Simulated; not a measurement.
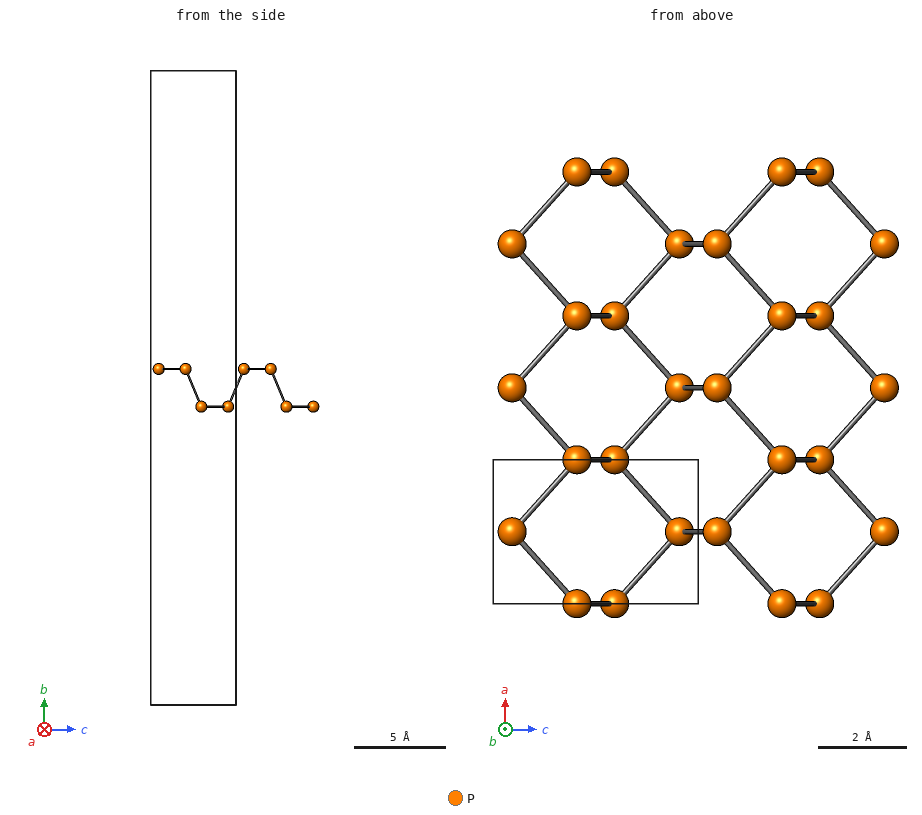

A ball-and-stick picture of a periodic sheet, seen from the side and from above. The surface normal points up in side views; the box is the simulation cell. 3×2 cells are drawn in the plane, with atoms at the edges repeated.

The cell holds 4 P.

Q: What is its extent along the surface normal?

A: About 2.1 Å from the lowest to the highest atom, with about 33 Å of vacuum to the next image.

Q: How are the atomic planes stacked?

A: Two planes: P / P.

Q: Describe the bonded network.

A: The P atoms are each bonded to three P in a trigonal pyramidal arrangement at about 2.2 Å. The bonds build P layers parallel to the surface.

The initial geometry was a structure listed in the Materials Project. The cell was then strained or its atoms displaced on purpose. The program was used for an electronic-structure calculation on it.

The r2SCAN single point behind this (4 atoms in its input) took 33 s of wall time on one thread of Arm Neoverse V1, with a peak memory of 1.5 GiB. The host was shared, and the program was a development build.
